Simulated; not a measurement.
## Electronic structure of HgTe in real space

Input

```
crystal:
  lattice:
    - [0.0, 3.062325, 3.062325]
    - [3.062325, 0.0, 3.062325]
    - [3.062325, 3.062325, 0.0]
  atoms:
    - { symbol: Hg, position: [0.0, 0.0, 0.0] }
    - { symbol: Te, position: [0.75, 0.75, 0.75] }
basis:
  ecutwfc: 420
kpoints:
  mp_grid: { grid: [14, 14, 14] }
hamiltonian:
  xc: pbe
scf:
  occupations: { method: gaussian, width: 0.15 }
output:
  forces: true
  stress: true
  eigenvalues: true
  write_density: true
  write_potential: true
  elf: true
  volumetric_format: npy
```

Command:

```sh
dft run input.yaml --threads 1 --pin off --max-ram 2560MiB --backend cpu --events-out ev --progress --plain --runs-dir out
```

Below, planes, directions and counts refer to the conventional cell (a = 6.12 Å, b = 6.12 Å, c = 6.12 Å, α = 90.00°, β = 90.00°, γ = 90.00°).

Space group F-43m; changed on purpose from its base cell (strain -0.050 along x and y, -0.050 along z, atoms carried along); computed pressure about 16 GPa in this cell.

Method: DFT PBE, scalar-relativistic, plane waves, PAW.

Core electrons are frozen (PAW), and the valence fields are smoothed inside the atomic spheres.

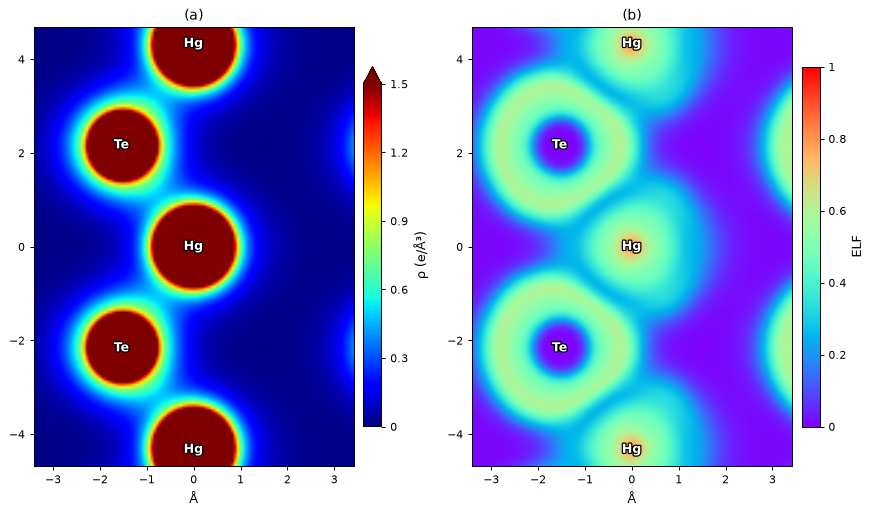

Figure 1. (a) valence electron density; (b) electron localisation function on the (101) plane of the conventional cell.

### What do the fields say about this system?

- The section cuts through Hg and Te sites.
- Hg–Te (2.65 Å): the density is about 0.49 e/Å³ at the midpoint; the ELF is about 0.40 at the midpoint and 0.25 at its lowest between the atoms (no shared electron pair shows on this line).
- Between the atoms the lowest density in this plane is 0.01 e/Å³.
- The features right at Hg lie inside the PAW spheres, where the map follows smoothed inner orbitals and isn't to be read closely.

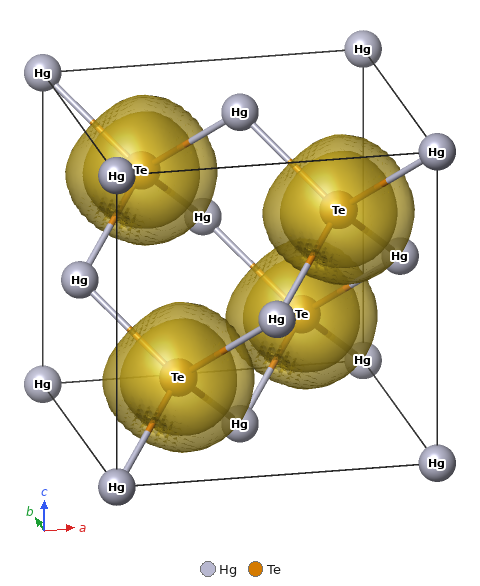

Figure 2. Isosurface of the ELF at 0.55 (yellow), seen at an oblique angle. Only the valence region is drawn (cores and ρ < 0.01 e/Å³ removed). Sticks mark near contacts.

### Describe the localisation domains.

The surface consists of four regions wrapped around Te (the valence shell of each), counted in one cell of 8 atoms. Regions shared between cells count once.

### Metal or insulator at this level of theory?

It is gapless in this calculation (a metal or semimetal).

Cost: the PBE single point behind this (2 atoms in its input) took 12 s (wall time) on one thread of Arm Neoverse V2, with a peak memory of 0.42 GiB. The host was shared with other jobs. The program was a development build.
